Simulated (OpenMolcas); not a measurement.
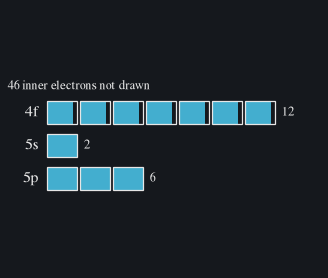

*The outer shells of the leading configuration of the lowest level: a box for each of the 2l + 1 orbitals, shaded by the share of the shell that is filled, with the electron count at the right.*

Tm³⁺: multiconfigurational calculation (part 1 of 2)

System: Tm³⁺, among 4 point charges of −2 e at 2.77 Å, tetrahedron (Td), whose field is part of the energies.
Method: state-averaged CASSCF, active space 12 electrons in the shell 4f, basis ANO-RCC-VDZP, DKH2 scalar Hamiltonian, spin-orbit coupling by RASSI with atomic mean-field integrals (OpenMolcas).

**Input file**
```
&GATEWAY
Coord
1

Tm 0.0 0.0 0.0
Basis=ANO-RCC-VDZP
Group=NoSym
NoMove
AngMom=0.0 0.0 0.0
AMFI
XField
4 Angstrom 0
1.599260 1.599260 1.599260 -2.000000
1.599260 -1.599260 -1.599260 -2.000000
-1.599260 1.599260 -1.599260 -2.000000
-1.599260 -1.599260 1.599260 -2.000000
&SEWARD
&RASSCF
FileOrb=start.orb
Symmetry=1
Spin=3
nActEl=12 0 0
Inactive=27
Ras2=7
CIRoot=21 21 1
SDav=21
CIMx=300
Iter=120 100
PrWF=0.3
OrbListing=Nothing
MaxOrb=0
>>> COPY $Project.JobIph JOB001
&RASSCF
FileOrb=start.orb
Symmetry=1
Spin=1
nActEl=12 0 0
Inactive=27
Ras2=7
CIRoot=28 28 1
SDav=28
CIMx=300
Iter=120 100
PrWF=0.3
OrbListing=Nothing
MaxOrb=0
CIOnly
>>> COPY $Project.JobIph JOB002
&RASSI
NrOfJobIphs=2 21 27
1 2 3 4 5 6 7 8 9 10 11 12 13 14 15 16 17 18 19 20 21
1 2 3 4 5 6 7 8 9 10 11 12 13 14 15 16 17 18 19 20 21 22 23 24 25 26 27
IphNames
JOB001
JOB002
EJob
SpinOrbit
DIPRint=1.0
SOCoupling=1000.0
Subsets=2
Property=9
'ANGMOM' 1 'ANGMOM' 2 'ANGMOM' 3 'MLTPL  1' 1 'MLTPL  1' 2 'MLTPL  1' 3
'AMFI' 1 'AMFI' 2 'AMFI' 3
SOProperty=3
'ANGMOM' 1 'ANGMOM' 2 'ANGMOM' 3
```

The file start.orb holds starting orbitals from an earlier step. A driver script formed the levels outside the program, from RASSI's spin-orbit matrix and the active-space energies, averaged over the components of each term or state.

Hardware: 1 thread of Arm Neoverse V1, 24 GiB of memory available, shared host.

Command:
```bash
OMP_NUM_THREADS=1 MOLCAS_MEM=2252 MOLCAS_PROJECT=a pymolcas a.inp > a.log  # once for each step of the input, in one work folder
```

**Output (extracts)**
```
--- SEWARD ---
Basis set label: TM.ANO-RCC...7S6P4D2F1G.

      Electronic valence basis set:
      ------------------
      Associated Effective Charge  69.000000 au
      Associated Actual Charge     69.000000 au
      Nuclear Model: Point charge

      Shell  nPrim  nBasis  Cartesian Spherical Contaminant
         s      25       7        X
         p      22       6        X
         d      15       4                 X
         f      11       2                 X
         g       4       1                 X
                  Relativistic Douglas-Kroll-Hess integrals:
                    - DKH order of Hamiltonian: 2
                    - DKH order of Properties : 0
                  Atomic mean-field integrals
--- RASSCF ---
Wave function specifications:
      -----------------------------

      Number of closed shell electrons          54
      Number of electrons in active shells      12
      Max number of holes in RAS1 space          0
      Max nr of electrons in RAS3 space          0
      Number of inactive orbitals               27
      Number of active orbitals                  7
      Number of secondary orbitals              34
      Spin quantum number                      1.0
      State symmetry                             1
Orbital specifications:
      -----------------------

      Symmetry species                           1
                                                 a
      Frozen orbitals                            0
      Inactive orbitals                         27
      Active orbitals                            7
      RAS1 orbitals                              0
      RAS2 orbitals                              7
      RAS3 orbitals                              0
      Secondary orbitals                        34
      Deleted orbitals                           0
      Number of basis functions                 68
      Number of CSFs                            21
      Number of root(s) required                21
      Iter CI   SX   CI       RASSCF       Energy    max ROT     max BLB   max BLB  Level Ln srch  Step   QN
          iter iter root      energy       change     param      element    value   shift minimum  type update
 Nr of preliminary CI iterations:   1
      Total energies have been shifted. Add               -13000.00 au
        1   1    7    0  -557.75501906    0.00E+00  -6.47E-02   29  54 1  4.30E-01*  0.02   0.00    SX    NO
        2   1    8    0  -557.78230065   -2.73E-02*  7.30E-02   31  56 1 -4.37E-01*  0.00   0.00    SX    NO
        3   1    7    0  -557.74786220    3.44E-02*  7.54E-02   33  58 1  5.05E-01*  0.02   0.00    SX    NO
        4   1    9    0  -557.75141705   -3.55E-03*  7.88E-02   31  56 1 -4.77E-01*  0.00   0.00    SX    NO
        5   1    7    0  -557.71727523    3.41E-02*  2.45E-02   33  58 1  5.50E-01*  0.04   0.48    LS   YES
        6   1    7    0  -557.89051336   -1.73E-01*  2.97E-02   33  58 1  2.17E-01*  0.00   1.66    SX   YES
        7   1    8    0  -557.90233022   -1.18E-02*  2.50E-02   31  56 1 -1.69E-01*  0.00   0.55    SX   YES
        8   1    7    0  -557.90618897   -3.86E-03*  2.26E-02   33  58 1  1.55E-01*  0.00   0.53    SX   YES
        9   1    8    0  -557.90920013   -3.01E-03*  2.11E-02   31  56 1 -1.38E-01*  0.00   0.52    SX   YES
       10   1    7    0  -557.91032815   -1.13E-03*  2.01E-02   33  58 1  1.35E-01*  0.00   0.51    SX   YES
       11   1    8    0  -557.91168195   -1.35E-03*  1.93E-02   31  56 1 -1.25E-01*  0.00   0.51    SX   YES
       12   1    7    0  -557.91207326   -3.91E-04*  1.88E-02   33  58 1  1.25E-01*  0.00   0.51    SX   YES
       13   1    8    0  -557.91284877   -7.76E-04*  1.84E-02   33  58 1 -1.19E-01*  0.00   0.51    SX   YES
       14   1    7    0  -557.91294924   -1.00E-04*  1.81E-02   33  58 1  1.20E-01*  0.00   0.50    SX   YES
       15   1    8    0  -557.91346579   -5.17E-04*  1.79E-02   33  58 1 -1.15E-01*  0.00   0.51    SX   YES
       16   1    7    0  -557.91342826    3.75E-05*  1.28E-02   33  58 1  1.17E-01*  0.00   0.50    SX   YES
       17   1    7    0  -557.92120955   -7.78E-03*  3.87E-03   33  58 1 -4.99E-02*  0.00   0.70    QN   YES
       18   1    5    0  -557.92299385   -1.78E-03*  5.75E-05   27  42 1  1.72E-04*  0.00   1.00    QN   YES
       19   1    5    0  -557.92299390   -5.03E-08*  1.44E-05   27  42 1  2.36E-05   0.00   1.19    QN   YES
       20   1    4    0  -557.92299390   -2.12E-09   3.84E-06   31  43 1  4.92E-06   0.00   1.10    QN   YES
      Convergence after 20 iterations
       21   1    4    0  -557.92299390   -1.24E-10   3.84E-06   27  42 1 -1.65E-06   0.00   1.10    QN   YES
      Natural orbitals and occupation numbers for root  1
      sym 1:   1.975339   1.617465   1.407197   2.000000   1.407197   1.617465   1.975339
      Natural orbitals and occupation numbers for root  2
      sym 1:   1.996565   1.542574   1.460861   2.000000   1.996565   1.460861   1.542574
      Natural orbitals and occupation numbers for root  3
      sym 1:   1.457683   1.995499   1.995499   1.546818   1.546818   1.457683   2.000000
::    RASSCF root number  1 Total energy: -13557.95936369
::    RASSCF root number  2 Total energy: -13557.95936369
::    RASSCF root number  3 Total energy: -13557.95936369
::    RASSCF root number  4 Total energy: -13557.95931009
::    RASSCF root number  5 Total energy: -13557.95931009
::    RASSCF root number  6 Total energy: -13557.95931009
::    RASSCF root number  7 Total energy: -13557.95902371
::    RASSCF root number  8 Total energy: -13557.95902371
::    RASSCF root number  9 Total energy: -13557.95898872
::    RASSCF root number 10 Total energy: -13557.95898872
::    RASSCF root number 11 Total energy: -13557.95898872
::    RASSCF root number 12 Total energy: -13557.92304746
::    RASSCF root number 13 Total energy: -13557.92304746
::    RASSCF root number 14 Total energy: -13557.92304746
::    RASSCF root number 15 Total energy: -13557.92297991
::    RASSCF root number 16 Total energy: -13557.92297991
::    RASSCF root number 17 Total energy: -13557.92297991
::    RASSCF root number 18 Total energy: -13557.92286495
::    RASSCF root number 19 Total energy: -13557.79029664
::    RASSCF root number 20 Total energy: -13557.79029664
::    RASSCF root number 21 Total energy: -13557.79029664
--- RASSCF ---
Wave function specifications:
      -----------------------------

      Number of closed shell electrons          54
      Number of electrons in active shells      12
      Max number of holes in RAS1 space          0
      Max nr of electrons in RAS3 space          0
      Number of inactive orbitals               27
      Number of active orbitals                  7
      Number of secondary orbitals              34
      Spin quantum number                      0.0
      State symmetry                             1
Orbital specifications:
      -----------------------

      Symmetry species                           1
                                                 a
      Frozen orbitals                            0
      Inactive orbitals                         27
      Active orbitals                            7
      RAS1 orbitals                              0
      RAS2 orbitals                              7
      RAS3 orbitals                              0
      Secondary orbitals                        34
      Deleted orbitals                           0
      Number of basis functions                 68
      Number of CSFs                            28
      Number of root(s) required                28
      Iter CI   SX   CI       RASSCF       Energy    max ROT     max BLB   max BLB  Level Ln srch  Step   QN
          iter iter root      energy       change     param      element    value   shift minimum  type update
 Nr of preliminary CI iterations:   1
        1   1    0    0-13557.83800137    0.00E+00   0.00E+00   33  58 1 -7.98E-03*  0.00   0.00    SX    NO
      Natural orbitals and occupation numbers for root  1
      sym 1:   1.729260   0.901321   1.970299   1.729260   1.970299   1.970299   1.729260
      Natural orbitals and occupation numbers for root  2
      sym 1:   1.271658   1.998590   1.271658   2.000000   1.729751   1.998590   1.729751
      Natural orbitals and occupation numbers for root  3
      sym 1:   1.860136   2.000000   1.860136   1.380118   1.380118   1.759747   1.759747
::    RASSCF root number  1 Total energy: -13557.91846267
::    RASSCF root number  2 Total energy: -13557.91824573
::    RASSCF root number  3 Total energy: -13557.91824573
::    RASSCF root number  4 Total energy: -13557.91824573
::    RASSCF root number  5 Total energy: -13557.91809091
::    RASSCF root number  6 Total energy: -13557.91809091
::    RASSCF root number  7 Total energy: -13557.91776091
::    RASSCF root number  8 Total energy: -13557.91776091
::    RASSCF root number  9 Total energy: -13557.91776091
::    RASSCF root number 10 Total energy: -13557.83182124
::    RASSCF root number 11 Total energy: -13557.83182124
::    RASSCF root number 12 Total energy: -13557.83182124
::    RASSCF root number 13 Total energy: -13557.83146655
::    RASSCF root number 14 Total energy: -13557.83146655
::    RASSCF root number 15 Total energy: -13557.80486818
::    RASSCF root number 16 Total energy: -13557.80480803
::    RASSCF root number 17 Total energy: -13557.80480803
::    RASSCF root number 18 Total energy: -13557.80480803
::    RASSCF root number 19 Total energy: -13557.80474128
::    RASSCF root number 20 Total energy: -13557.80474128
::    RASSCF root number 21 Total energy: -13557.80474128
::    RASSCF root number 22 Total energy: -13557.80446751
::    RASSCF root number 23 Total energy: -13557.80440294
::    RASSCF root number 24 Total energy: -13557.80440294
::    RASSCF root number 25 Total energy: -13557.80440294
::    RASSCF root number 26 Total energy: -13557.80438060
::    RASSCF root number 27 Total energy: -13557.80438060
::    RASSCF root number 28 Total energy: -13557.58302333
```

(Continued in part 2.) Outcome of the run: converged.

Timing: the OpenMolcas run behind this took 13 s of wall time on one thread of Arm Neoverse V1. The machine was shared with other jobs.
